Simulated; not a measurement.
# Single-point calculation, with input and output: Al6P6H18

System: Al6P6H18 (Al6P6 wurtzite hole sphere), multiplicity 3.
Method: UKS PBE-D4/def2-TZVP.

The geometry comes from this level: PBE-D4/def2-SVP.

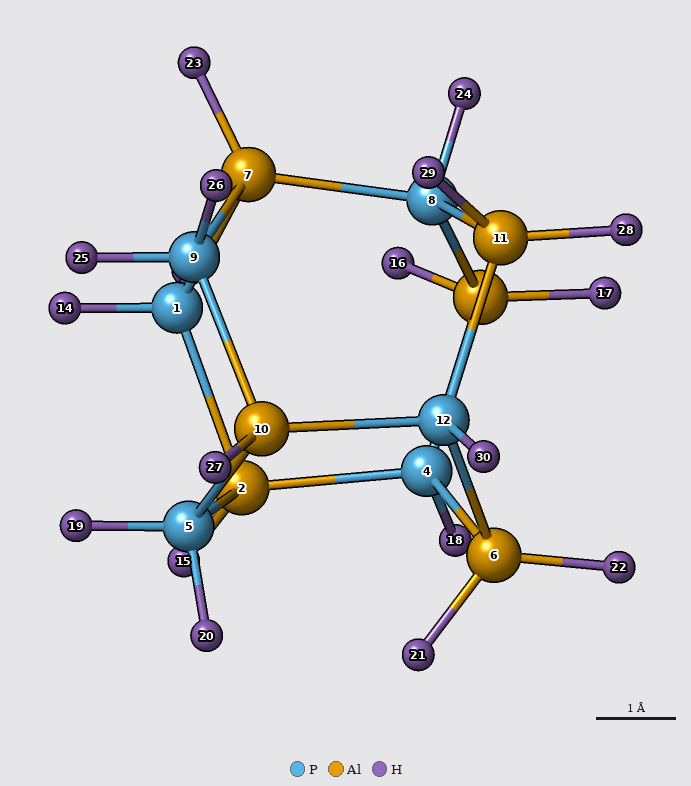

Figure 1. The structure (ball-and-stick view, seen at a tilt; atoms are numbered from 1 in the order of the input). Sticks mark near contacts.

### Input file
```yaml
crystal:
  periodic: [false, false, false]
  atoms:
    - {symbol: P, position_ang: [-0.002915, -2.104363, -1.874477]}
    - {symbol: Al, position_ang: [-2.119223, -1.222828, -1.055438]}
    - {symbol: Al, position_ang: [0.002371, -2.477104, 2.014805]}
    - {symbol: P, position_ang: [-1.834256, -1.058078, 1.283021]}
    - {symbol: P, position_ang: [-1.823633, 1.050406, -1.875062]}
    - {symbol: Al, position_ang: [-2.144607, 1.242235, 2.014149]}
    - {symbol: Al, position_ang: [2.116066, -1.223672, -1.061480]}
    - {symbol: P, position_ang: [1.837356, -1.058707, 1.277740]}
    - {symbol: P, position_ang: [1.819031, 1.049868, -1.879609]}
    - {symbol: Al, position_ang: [-0.001041, 2.444356, -1.061553]}
    - {symbol: Al, position_ang: [2.149491, 1.241423, 2.008674]}
    - {symbol: P, position_ang: [0.001661, 2.121713, 1.277778]}
    - {symbol: H, position_ang: [-0.001901, -3.514973, -1.656745]}
    - {symbol: H, position_ang: [-0.004826, -2.095392, -3.306582]}
    - {symbol: H, position_ang: [-3.372110, -1.946854, -1.728420]}
    - {symbol: H, position_ang: [0.001211, -3.764303, 1.037768]}
    - {symbol: H, position_ang: [0.005024, -2.630911, 3.608332]}
    - {symbol: H, position_ang: [-3.019093, -1.742461, 1.713429]}
    - {symbol: H, position_ang: [-1.815900, 1.043393, -3.307162]}
    - {symbol: H, position_ang: [-3.046037, 1.754713, -1.658606]}
    - {symbol: H, position_ang: [-3.259540, 1.883534, 1.035829]}
    - {symbol: H, position_ang: [-2.278144, 1.321153, 3.607478]}
    - {symbol: H, position_ang: [3.367110, -1.947678, -1.737910]}
    - {symbol: H, position_ang: [3.023461, -1.743961, 1.703239]}
    - {symbol: H, position_ang: [1.809718, 1.042034, -3.311690]}
    - {symbol: H, position_ang: [3.041580, 1.754453, -1.664821]}
    - {symbol: H, position_ang: [-0.002097, 3.889469, -1.738688]}
    - {symbol: H, position_ang: [2.286114, 1.319154, 3.601844]}
    - {symbol: H, position_ang: [3.263276, 1.882456, 1.028898]}
    - {symbol: H, position_ang: [0.001854, 3.490912, 1.705259]}
basis:
  gaussian: {orbitals: def2-TZVP, fitting: {mean_field: def2-universal-jkfit}, initial_orbitals: start.molden}
magnetization: {spin_polarized: true, initial_magnetization: 2}
hamiltonian: {xc: pbe, dispersion: d4}
scf: {omitted_lower_state_checks: [starts]}
output: {orbitals: {seedname: orbitals}}
```

Command:
```bash
dft run in.yaml --threads 2 --pin off --events-out ev --progress --plain --max-ram 32768MiB --backend cuda --devices 0, --max-vram 18GiB
```

### What the program printed
```
Functional definition: PBE
  name "PBE"
  cite "Perdew, Burke & Ernzerhof, Phys. Rev. Lett. 77, 3865 (1996) doi:10.1103/PhysRevLett.77.3865"
  parent pbe
  parameter kappa = 0.804
  parameter beta = 0.06672455060314922
  exchange = pbe_x(kappa = kappa, mu = beta*pi^2/3)
  correlation = pbe_c(beta = beta)
these checks for a lower state are left out or cut short: starts
1860 factors; integrals over basis functions are off by at most 6.6e-1 eV
mean field evaluation 1: about -95564.0995 eV, gradient 1.6e1 eV
mean field evaluation 2: about -95564.4732 eV, gradient 6.1e-1 eV
mean field evaluation 4: about -95564.5077 eV, gradient 2.8e-1 eV
mean field evaluation 8: about -95564.5114 eV, gradient 2.5e-4 eV
mean field evaluation 16: about -95564.5114 eV, gradient 1.6e-4 eV
mean field -95564.51137299 eV, -3511.9310170052 hartree, gradient 2.0e-6 eV, S^2 2.002733; 0 other end points of the search recorded, 0 dependent functions left out
reference -95564.51146927 eV, -3511.9310205432 hartree; 94, 92 occupied and 458, 460 virtual orbitals, 1860 factors
Total energy: -95566.30114118 eV, -3511.9967897730 hartree
Checks for a lower state left out: starts
```

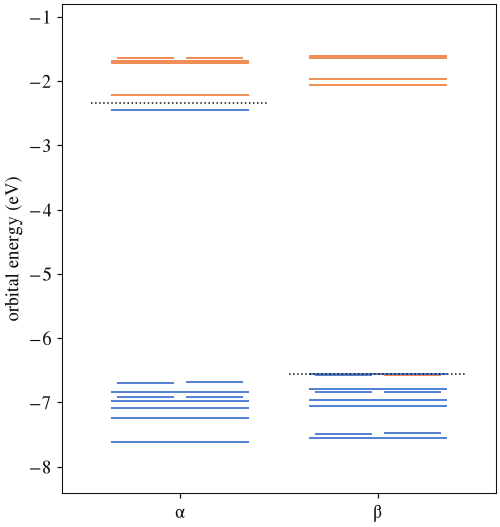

Figure 2. Orbital energies near the frontier for α and β spins; the dotted line parts filled from empty levels, and levels within 0.02 eV of each other stand side by side. α: highest filled −2.45 eV, lowest empty −2.22 eV, 0.23 eV apart; β: highest filled −6.55 eV, lowest empty −6.57 eV, −0.02 eV apart.

### Results in brief

- outcome: converged
- total energy: −95566.3011 eV
- mean-field energy: −95564.5115 eV
- dispersion energy: −1.7897 eV
- ⟨S²⟩: 2.003
- SCF solution under orbital rotations: stable
- HOMO (either spin): −2.45 eV
- LUMO (either spin): −6.57 eV
- hardware: 2 CPU threads, shared host
- wall time: 17 s (CPU time 11 s; the host was busy)
- peak memory: 1.2 GiB

Hardware: one NVIDIA H100 GPU, with 2 threads of AMD EPYC 7R13. The machine and GPU were shared, and the program was a development build.
